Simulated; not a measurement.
# SrEuMgWO6 (F-43m): the equilibrium volume, part 2 of 3

At what volume is SrEuMgWO6 (F-43m) free of pressure?

DFT PBEsol+U (U_eff = 6 eV on Eu 4f), scalar-relativistic, plane waves, PAW. The steps go on from the part before.

## 3. Relaxing cell and atoms (PBEsol+U, 4×4×4 mesh)

Input file input.yaml:

```yaml
crystal:
  lattice:
    - [0.0, 4.02127161, 4.02127161]
    - [4.02127161, 0.0, 4.02127161]
    - [4.02127161, 4.02127161, 0.0]
  atoms:
    - { symbol: Eu, position: [0.25, 0.25, 0.25], spin: 7.54 }
    - { symbol: Mg, position: [0.0, 0.0, 0.0] }
    - { symbol: O, position: [0.74357794, 0.25642206, 0.25642206] }
    - { symbol: O, position: [0.25642206, 0.74357794, 0.74357794] }
    - { symbol: O, position: [0.25642206, 0.74357794, 0.25642206] }
    - { symbol: O, position: [0.74357794, 0.25642206, 0.74357794] }
    - { symbol: O, position: [0.25642206, 0.25642206, 0.74357794] }
    - { symbol: O, position: [0.74357794, 0.74357794, 0.25642206] }
    - { symbol: Sr, position: [0.75, 0.75, 0.75] }
    - { symbol: W, position: [0.5, 0.5, 0.5] }
basis:
  ecutwfc: 420
kpoints:
  mp_grid: { grid: [4, 4, 4] }
hamiltonian:
  xc: pbesol
  hubbard: { sites: [{ species: Eu, l: f, u_eff: 6.0 }] }
scf:
  occupations: { method: gaussian, width: 0.1 }
output:
  forces: true
  stress: true
  eigenvalues: true
  populations: true
  hubbard: { sites: [{ species: Eu, l: f }] }
magnetization:
  spin_polarized: true
relax:
  adjacent_minimum: "off"
  f_tol: 0.05
  max_steps: 80
  cell: { stress_tol: 0.5 }
```

Launch:

```sh
> dft run input.yaml --threads 8 --pin off --max-ram 14336MiB --backend cpu --events-out ev --progress --plain --runs-dir out
```

Log:

```text
Warning: where an SCF of this run starts from atoms to list the orders of its open shells, Eu (site 0, from 0) starts with 6.32 μB on its 4f shell and 0.68 μB on its 5d shell, in the place of the 7.54 μB that the deck gives it: its open shells can hold no more by Hund's first rule. To start from spheres of the given moment, type scf.initial_density.shell_occupations: []
Warning: RAYON_NUM_THREADS=8 ignored (pool sized by the plan → 8); use --threads N
Eu: projections on atomic orbitals take those of the free atom [Kr 4d10] 4f7 5s2 5p6 5d0 6s2, of charge +0.00 (hamiltonian.pseudopotentials.projection_atoms); the dataset's partial waves leave at most 1.0e-3 of an orbital's norm unspanned inside its sphere
Mg: projections on atomic orbitals take those of the free atom [He] 2s2 2p6 3s2, of charge +0.00 (hamiltonian.pseudopotentials.projection_atoms); the dataset's partial waves leave at most 2.0e-8 of an orbital's norm unspanned inside its sphere
O: projections on atomic orbitals take those of the free atom [He] 2s2 2p4, of charge +0.00 (hamiltonian.pseudopotentials.projection_atoms); the dataset's partial waves leave at most 1.9e-8 of an orbital's norm unspanned inside its sphere
Sr: projections on atomic orbitals take those of the free atom [Ar 3d10] 4s2 4p6 5s2, of charge +0.00 (hamiltonian.pseudopotentials.projection_atoms); the dataset's partial waves leave at most 2.8e-6 of an orbital's norm unspanned inside its sphere
W: projections on atomic orbitals take those of the free atom [Kr 4d10 4f14] 5s2 5p6 5d4 6s2, of charge +0.00 (hamiltonian.pseudopotentials.projection_atoms); the dataset's partial waves leave at most 6.5e-5 of an orbital's norm unspanned inside its sphere
Engine: dft, aarch64-unknown-linux-gnu
Pseudopotentials: kind: paw
Pseudopotential: Eu, paw, valence charge 17, recommended cutoff 420 eV (normal), Eu.paw
Pseudopotential: Mg, paw, valence charge 10, recommended cutoff 420 eV (normal), Mg.paw
Pseudopotential: O, paw, valence charge 6, recommended cutoff 420 eV (normal), O.paw
Pseudopotential: Sr, paw, valence charge 10, recommended cutoff 420 eV (normal), Sr.paw
Pseudopotential: W, paw, valence charge 14, recommended cutoff 420 eV (normal), W.paw
Functional definition: PBEsol
  exchange = pbesol_x
  correlation = pbesol_c
Crystal: 10 atoms, lattice volume = 130.053 Å³
Basis set: ecut = 420 eV, 2637 PW (Γ), exchange–correlation on 80×80×80 points (8 copies of the dense FFT grid, shifted against one another)
Bands: 58, of which v1, the nominal top of the filled ones, is band 44 counted from 1 (43 counted from 0)
Symmetry: 24 space group operations
Space group: F-43m (ITA 216), of the structure as read, at distance tolerance 5.1e-5 Å
Magnetic group: BNS 216.74 (UNI 1576), of the structure as read, at distance tolerance 5.1e-5 Å
k-points: 8 of 64 (time reversal used)
Non-local potential: Eu, projectors of the file, l = 0: 3, l = 1: 2, l = 2: 2, l = 3: 3
Non-local potential: Mg, projectors of the file, l = 0: 3, l = 1: 2, l = 2: 1
Non-local potential: O, projectors of the file, l = 0: 2, l = 1: 2, l = 2: 1
Non-local potential: Sr, projectors of the file, l = 0: 3, l = 1: 2, l = 2: 2
Non-local potential: W, projectors of the file, l = 0: 3, l = 1: 2, l = 2: 2, l = 3: 1
PAW form: soft (Blöchl's): semilocal exchange-correlation on the pseudo side does not see the compensation charge
PAW frozen core: Eu, regenerated for the run's functional, and the local potential with it (the file was generated under x = pbe(κ = 0.804, μ = 0.2195149727645171), c = pbe(β = 0.06672455060314922))
PAW frozen core: Mg, regenerated for the run's functional, and the local potential with it (the file was generated under x = pbe(κ = 0.804, μ = 0.2195149727645171), c = pbe(β = 0.06672455060314922))
PAW frozen core: O, regenerated for the run's functional, and the local potential with it (the file was generated under x = pbe(κ = 0.804, μ = 0.2195149727645171), c = pbe(β = 0.06672455060314922))
PAW frozen core: Sr, regenerated for the run's functional, and the local potential with it (the file was generated under x = pbe(κ = 0.804, μ = 0.2195149727645171), c = pbe(β = 0.06672455060314922))
PAW frozen core: W, regenerated for the run's functional, and the local potential with it (the file was generated under x = pbe(κ = 0.804, μ = 0.2195149727645171), c = pbe(β = 0.06672455060314922))
PAW one-centre angular grid: Eu, 590 points (default); XC on 64 Gauss nodes
PAW one-centre angular grid: Mg, 110 points (default); XC on 64 Gauss nodes
PAW one-centre angular grid: O, 110 points (default); XC on 64 Gauss nodes
PAW one-centre angular grid: Sr, 110 points (default); XC on 64 Gauss nodes
PAW one-centre angular grid: W, 590 points (default); XC on 64 Gauss nodes
Initial density: superposition of atomic densities (chi_scale 0.1, normalization cell, long waves kept (reshape's long-wave potential 0.02 eV rms))
Starting moments: Σ|m| = 7.54 μB on 1 of 10 sites
Initial wavefunctions: pseudopotential atomic-orbital guess
Functional: x = pbesol(κ = 0.804, μ = 0.12345679012345678), c = pbesol(β = 0.046)
SCF iter   1: F=—  HF=-27703.614904 eV  |F-HF|=—  |Δ(HF+E_count)|=         —  Δρ=5.07e-2 (↑5.07e-2 ↓4.16e-2)  dr2=1.43e1  dr2_m=5.91e-1  M=6.951 μB ∫|m|=7.006 μB  β_m=0.30  ethr=3.10e-3  ⟨swp⟩=9.6  Hψ=4690  notcnv=0
Mixer restart at iter 1: flushing history
preconditioner: auto → Kerker (q_TF=auto, 2.551 Å⁻¹)  [metal: Δε(μ)=0.090 eV  Ē_g=14.483 eV  σ=0.100 eV  W_gap=0.41  n_scr=26 (ndim 8)  ℏωp=26.7 eV  f_vac=0.000  D(μ)=2.24/eV (n_scr^D=14)]
spin=Collinear: Kerker preconditioning applied to the charge; magnetization (m = ρ↑ − ρ↓) channel mixes plain (no charge-response kernel on spin).
SCF iter   2: F=—  HF=-27702.584027 eV  |F-HF|=—  |Δ(HF+E_count)|=    1.03e0  Δρ=3.42e-2 (↑3.42e-2 ↓2.83e-2)  dr2=6.68e0  dr2_m=2.81e-1  M=6.981 μB ∫|m|=7.051 μB  β_m=0.54  ethr=3.10e-3  ⟨swp⟩=2.6  Hψ=1599  notcnv=0  defer=90
preconditioner: auto → Resta (q_TF=auto, 2.551 Å⁻¹)  ε∞=4.7  [insulator: Δε(μ)=0.189 eV  Ē_g=13.880 eV  σ=0.100 eV  W_gap=0.79  n_scr=26 (ndim 8)  ℏωp=26.7 eV  f_vac=0.000  D(μ)=1.01/eV (n_scr^D=0)  ε∞_Penn≈4.7]
spin=Collinear: Resta preconditioning applied to the charge; magnetization (m = ρ↑ − ρ↓) channel mixes plain (no charge-response kernel on spin).
SCF iter   3: F=—  HF=-27702.184302 eV  |F-HF|=—  |Δ(HF+E_count)|=   4.00e-1  Δρ=1.33e-2 (↑1.33e-2 ↓7.54e-3)  dr2=5.80e-1  dr2_m=4.36e-2  M=6.999 μB ∫|m|=7.094 μB  β_m=0.62  ethr=3.10e-3  ⟨swp⟩=3.9  Hψ=2111  notcnv=0  defer=96
SCF iter   4: F=—  HF=-27702.386758 eV  |F-HF|=—  |Δ(HF+E_count)|=   2.02e-1  Δρ=5.46e-3 (↑5.46e-3 ↓3.18e-3)  dr2=7.65e-2  dr2_m=6.87e-3  M=7.000 μB ∫|m|=7.117 μB  β_m=0.81  ethr=6.67e-4  ⟨swp⟩=3.5  Hψ=1793  notcnv=0  defer=103
SCF iter   5: F=—  HF=-27702.526139 eV  |F-HF|=—  |Δ(HF+E_count)|=   1.39e-1  Δρ=1.77e-3 (↑1.77e-3 ↓1.01e-3)  dr2=9.69e-3  dr2_m=6.71e-4  M=7.000 μB ∫|m|=7.114 μB  β_m=0.87  ethr=8.79e-5  ⟨swp⟩=2.4  Hψ=1659  notcnv=0  defer=99
SCF iter   6: F=—  HF=-27702.529435 eV  |F-HF|=—  |Δ(HF+E_count)|=   3.30e-3  Δρ=1.66e-3 (↑1.66e-3 ↓6.30e-4)  dr2=3.52e-3  dr2_m=5.95e-4  M=7.000 μB ∫|m|=7.101 μB  β_m=0.71  ethr=1.11e-5  ⟨swp⟩=2.1  Hψ=1592  notcnv=0  defer=99
SCF iter   7: F=—  HF=-27702.529005 eV  |F-HF|=—  |Δ(HF+E_count)|=   4.30e-4  Δρ=2.70e-4 (↑2.23e-4 ↓2.70e-4)  dr2=3.26e-4  dr2_m=1.18e-5  M=7.000 μB ∫|m|=7.102 μB  β_m=0.83  ethr=4.05e-6  ⟨swp⟩=2.0  Hψ=1511  notcnv=0  defer=99
SCF iter   8: F=—  HF=-27702.529070 eV  |F-HF|=—  |Δ(HF+E_count)|=   6.56e-5  Δρ=9.11e-5 (↑9.11e-5 ↓6.38e-5)  dr2=3.44e-5  dr2_m=9.49e-7  M=7.000 μB ∫|m|=7.098 μB  β_m=0.87  ethr=3.75e-7  ⟨swp⟩=2.0  Hψ=1441  notcnv=0  defer=99
SCF iter   9: F=—  HF=-27702.529075 eV  |F-HF|=—  |Δ(HF+E_count)|=   4.93e-6  Δρ=2.10e-5 (↑2.10e-5 ↓1.59e-5)  dr2=2.08e-6  dr2_m=7.88e-8  M=7.000 μB ∫|m|=7.097 μB  β_m=0.84  ethr=3.95e-8  ⟨swp⟩=2.0  Hψ=1566  notcnv=0  defer=99
SCF iter  10: F=—  HF=-27702.529075 eV  |F-HF|=—  |Δ(HF+E_count)|=   2.70e-7  Δρ=9.45e-6 (↑9.45e-6 ↓4.47e-6)  dr2=2.31e-7  dr2_m=2.65e-8  M=7.000 μB ∫|m|=7.097 μB  β_m=0.92  ethr=2.39e-9  ⟨swp⟩=2.2  Hψ=1564  notcnv=0  defer=99
SCF iter  11: F=—  HF=-27702.529076 eV  |F-HF|=—  |Δ(HF+E_count)|=   1.88e-7  Δρ=2.90e-6 (↑2.90e-6 ↓2.24e-6)  dr2=3.12e-8  dr2_m=5.29e-10  M=7.000 μB ∫|m|=7.097 μB  β_m=0.85  ethr=2.66e-10  ⟨swp⟩=2.0  Hψ=1574  notcnv=0  defer=99
SCF iter  12: F=-27702.529076 eV  HF=-27702.529076 eV  |F-HF|=2.40e-10  |Δ(HF+E_count)|=  2.69e-10  Δρ=5.31e-7 (↑5.31e-7 ↓4.95e-7)  dr2=1.12e-9  dr2_m=2.38e-11  M=7.000 μB ∫|m|=7.097 μB  ethr=3.58e-11  ⟨swp⟩=14.6  Hψ=5228  notcnv=0
SCF 1 converged in 12 iterations: F = -27702.529076 eV  dr2 = 1.12e-9
relax step   1: F+E_penalty+E_count = -27702.52907556 eV  Δ(F+E_penalty+E_count) = +0.000e0 eV  max|allowed force component| = 1.059e0 eV/Å  Δτ_max = 0.0000 Å  P = -9.966 GPa  Ω = 130.053 Å³  (12 SCF iters, dr2 threshold 1.00e-7 eV, accepted)
[... 16 lines left out ...]
relax step   2: F+E_penalty+E_count = -27702.80251165 eV  Δ(F+E_penalty+E_count) = -2.734e-1 eV  max|allowed force component| = 4.895e-1 eV/Å  Δτ_max = 0.0183 Å  P = +2.066 GPa  Ω = 122.362 Å³  energy of the carried Pulay correction = +3.085e-2 eV  (7 SCF iters, dr2 threshold 1.00e-6 eV, accepted)
[... 10 lines left out ...]
relax step   3: F+E_penalty+E_count = -27702.81581793 eV  Δ(F+E_penalty+E_count) = -1.331e-2 eV  max|allowed force component| = 1.100e-2 eV/Å  Δτ_max = 0.0084 Å  P = -0.340 GPa  Ω = 123.301 Å³  energy of the carried Pulay correction = +2.699e-2 eV  (5 SCF iters, dr2 threshold 1.00e-6 eV, accepted)
[... 13 lines left out ...]
relax step   4: F+E_penalty+E_count = -27702.79618315 eV  Δ(F+E_penalty+E_count) = +1.963e-2 eV  max|allowed force component| = 1.143e-2 eV/Å  Δτ_max = 0.0000 Å  P = -0.627 GPa  Ω = 123.301 Å³  stress off target by 6.27e-1 GPa  SCF on the basis re-selected at this cell (its energy is not comparable with the rows above)  (7 SCF iters)
[... 11 lines left out ...]
relax step   5: F+E_penalty+E_count = -27702.79927488 eV  Δ(F+E_penalty+E_count) = -3.092e-3 eV  max|allowed force component| = 5.930e-3 eV/Å  Δτ_max = 0.0015 Å  P = -0.065 GPa  Ω = 122.812 Å³  energy of the carried Pulay correction = +1.957e-3 eV  (5 SCF iters, dr2 threshold 9.84e-7 eV, accepted)
[... 9 lines left out ...]
relax step   6: F+E_penalty+E_count = -27702.79807629 eV  Δ(F+E_penalty+E_count) = +1.199e-3 eV  max|allowed force component| = 5.971e-3 eV/Å  Δτ_max = 0.0000 Å  P = -0.080 GPa  Ω = 122.812 Å³  stress off target by 7.98e-2 GPa  SCF on the basis re-selected at this cell (its energy is not comparable with the rows above)  (4 SCF iters)
basis re-selected at this cell: Δ(F+E_penalty+E_count) = +1.199e-3 eV, ΔP = -0.015 GPa vs the last step (what re-selecting the basis moved, of the pressure what is left beyond the Pulay correction that the steps carried, after the strain that the cell walked since its last selection, with what the two solves' SCF thresholds leave and, on support functions, any second-order correction that the steps lacked; it is no measure of the basis error at this ecutwfc). This SCF's stress stands 7.98e-2 GPa from its target on what of the cell is left free (relax.cell.stress_tol is 5.00e-1 GPa) and its largest allowed force component is 5.97e-3 eV/Å (relax.f_tol is 5.00e-2 eV/Å): within both
SCF converged after 4 iterations
Magnetization: 7.0000 μB (47.0000 up, 40.0000 down)
Absolute magnetization: 7.0944 μB (∫|ρ↑−ρ↓|, with the PAW one-centre terms)
Spin contamination: 0.0064 ħ² per cell (⟨S²⟩ above its minimum at these occupations)
Per-site moments (μB) at R_I (Å): [(6.835141884700565, 1.1510034251250907), (0.00026570784875031245, 0.8380332594324779), (-0.007658191922173937, 0.7893676121061031), (-0.007658191922173548, 0.7893676121061037), (-0.007658191922174267, 0.7893676121061032), (-0.007658191922173837, 0.7893676121061037), (-0.007658191922174188, 0.7893676121061032), (-0.007658191922173603, 0.7893676121061037), (0.0017190481432128896, 1.151003425125091), (0.005904451155860797, 0.7893676121061031)]
Free energy (F): -27702.798076 eV
Harris-Foulkes:  -27702.798076 eV  (|F-HF|=5.97e-10)
Internal energy: -27702.798076 eV  (E = F + TS)
E sigma→0 (E₀):  -27702.798076 eV
Fermi energy:    12.307253 eV
--- Per-component energies (eV) ---
  E_band       = -465.635954
  E_kinetic    = 2174.863884
  E_local      = -6440.231531  (includes V_loc(G=0)·N_el)
  E_nonlocal   = 1073.703896
  E_hartree    = 2294.548559
  E_xc         = -1081.755906
  E_vxc        = -1204.863390  (∫ρ·V_xc dr)
  E_hubbard    = 0.133555  (on-site DFT+U / exact-exchange correction)
  E_vhub       = -20.724233  (the Hubbard potential's part of the band-sum identity)
  E_paw        = -18566.417164  (= ΣΔE_a)
  E_vpaw       = -637.494702  (= ΣTr[D̂ρ^β])
  E_aug_tail   = 0.014650  (compensation charges beyond the density's cutoff)
  E_ewald      = -7158.871579
  E_core_change = 1.213560  (= ΣΔE_core)
  E_smearing   = -0.000000  (= −TS)
  E_closure    = 0.000000  (closes the sum)
  Σ components = -27702.798076   (vs F -27702.798076, Δ=0.00e0)
--- Forces (eV/Å), atoms counted from 1 ---
  atom   1  Eu     0.00000000     0.00000000    -0.00000000
  atom   2  Mg     0.00000000    -0.00000000    -0.00000000
  atom   3  O     -0.00597140     0.00000000    -0.00000000
  atom   4  O      0.00597140    -0.00000000     0.00000000
  atom   5  O     -0.00000000    -0.00597140    -0.00000000
  atom   6  O      0.00000000     0.00597140     0.00000000
  atom   7  O     -0.00000000     0.00000000    -0.00597140
  atom   8  O      0.00000000    -0.00000000     0.00597140
  atom   9  Sr    -0.00000000     0.00000000     0.00000000
  atom  10  W     -0.00000000     0.00000000     0.00000000
  max |Σ_I F_I| component: 1.37e-17 eV/Å
--- Stress (GPa, compression-positive) ---
       -0.079837      -0.000000      -0.000000
       -0.000000      -0.079837      -0.000000
       -0.000000       0.000000      -0.079837
  P = ⅓ Tr σ = -0.0798 GPa (-0.798 kbar)
--- Band table (eV; the first three rows and the last of 16) ---
  k-point 0 ↑: bands = ["-63.9960", "-61.4396", "-28.4017", "-28.4017", "-28.4017", "-28.3053", "-28.3053", "-28.3053", "-27.5141", "-22.4338", "-7.3914", "-6.5020", "-6.5020", "-6.5020", "-6.3357", "-6.3357", "-5.7786", "-5.7786", "-5.7786", "-4.5906", "-4.5906", "-4.5906", "4.7252", "5.9855", "5.9855", "5.9855", "6.1662", "6.1662", "7.2248", "7.2248", "7.2248", "8.8739", "8.8739", "8.8739", "9.7433", "9.7433", "9.7433", "10.1103", "10.1103", "10.1103", "11.1072", "11.1072", "11.1072", "11.1427", "11.4644", "11.4644", "11.4644", "13.2340", "13.2340", "13.2340", "15.0887", "15.0887", "15.6809", "16.5766", "16.5766", "16.5766", "18.2273", "18.2273"]
[... 3 lines left out ...]
Occupation matrices written to <dir>
--- Relaxed structure (4 steps of the walk, 4 accepted, 2 SCFs on fresh bases) ---
  F+E_penalty+E_count = -27702.79807629 eV   max|allowed force component| = 5.971e-3 eV/Å   (the final SCF, on the basis selected at the relaxed cell)
  cell:  # Å, volume = 122.8123 Å³
    - [6.522076202106356e-33, 3.9452142340329246, 3.9452142340329246]
    - [3.9452142340329246, -4.35654308812573e-33, 3.9452142340329246]
    - [3.9452142340329246, 3.9452142340329246, -6.623983642764257e-34]
  atoms:
    - { symbol: Eu, position: [0.24999999999999997, 0.24999999999999997, 0.24999999999999997] }
    - { symbol: Mg, position: [7.010035436184643e-20, 2.1569339803643837e-20, 2.1569339803645037e-20] }
    - { symbol: O, position: [0.7425240227872734, 0.2574759772127265, 0.25747597721272647] }
    - { symbol: O, position: [0.2574759772127263, 0.7425240227872736, 0.7425240227872736] }
    - { symbol: O, position: [0.25747597721272647, 0.7425240227872734, 0.25747597721272647] }
    - { symbol: O, position: [0.7425240227872736, 0.2574759772127263, 0.7425240227872736] }
    - { symbol: O, position: [0.25747597721272647, 0.25747597721272647, 0.7425240227872734] }
    - { symbol: O, position: [0.7425240227872736, 0.7425240227872736, 0.2574759772127263] }
    - { symbol: Sr, position: [0.75, 0.75, 0.75] }
    - { symbol: W, position: [0.49999999999999994, 0.49999999999999994, 0.49999999999999994] }
--- Löwdin populations: 10 sites ---
  site symbol       q [e]    m [muB]
     0     Eu     16.5964     7.0146
     1     Mg      8.3917     0.0004
     2      O      6.8318    -0.0061
     3      O      6.8318    -0.0061
     4      O      6.8318    -0.0061
     5      O      6.8318    -0.0061
     6      O      6.8318    -0.0061
     7      O      6.8318    -0.0061
     8     Sr      8.2202     0.0008
     9      W     12.2630     0.0148
  spilling = 0.006181 (of n_electrons = 87.000000)
--- Occupation matrices: 1 shell (run DFT+U table (all-electron-ortho-atomic); ε = 2.89e-4) ---
  Eu0 f_4F: site group Td (-43m)
  Eu0 f_4F up     Tr n = 6.9762  λ = 0.990 0.998 0.998 0.998 0.998 0.998 0.998  [xyz 1.00 (A2u 1.00) A1(1.00) | 3× z(x2-y2) 0.33 (T2u 1.00) T1(1.00) | 3× z3 0.33 (T1u 1.00) T2(1.00)]
  Eu0 f_4F dn     Tr n = 0.0209  λ = 0.002 0.002 0.002 0.002 0.004 0.004 0.004  [3× z3 0.33 (T1u 1.00) T2(1.00) | xyz 1.00 (A2u 1.00) A1(1.00) | 3× z(x2-y2) 0.33 (T2u 1.00) T1(1.00)]
  Tr n, λ and their labels are of the run-group-symmetrised matrices; stabiliser: 24 of 48 elements of G0×{1,Θ} (closed), max defect 7.3e-15 at τ = 6.1e-5
```

It took 17 s on 8 threads of Arm Neoverse V1, shared host; peak memory 0.8 GiB.

How the relaxation went:

| step | energy from step 1 (meV/atom) | largest force component (eV/Å) | pressure (GPa) | volume (Å³/atom) |
| --- | --- | --- | --- | --- |
| 1 | 0.0 | 1.059 | -9.97 | 13.005 |
| 2 | -27.3 | 0.490 | 2.07 | 12.236 |
| 3 | -28.7 | 0.011 | -0.34 | 12.330 |
| 4 | -26.7 | 0.011 | -0.63 | 12.330 |
| 5 | -27.0 | 0.006 | -0.07 | 12.281 |
| 6 | -26.9 | 0.006 | -0.08 | 12.281 |

Step 1 is the start. Step 4 repeats a cell on a basis chosen anew, so the energy can jump there without a move. Step 6 repeats the geometry before it on a plane-wave basis chosen anew for the final cell, which shifts the energy by +0.1 meV/atom.

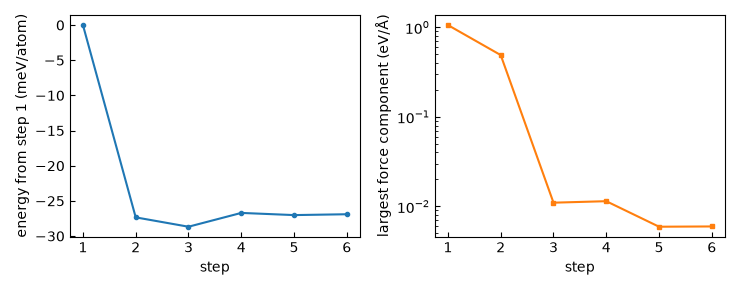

Energy (left) and largest force (right) by step.

In short: volume 12.281 Å³/atom, pressure -0.08 GPa, gap on the mesh 1.68 eV, spin moments in the atoms' spheres Eu 6.84 μB.

[end of part 2 of 3]
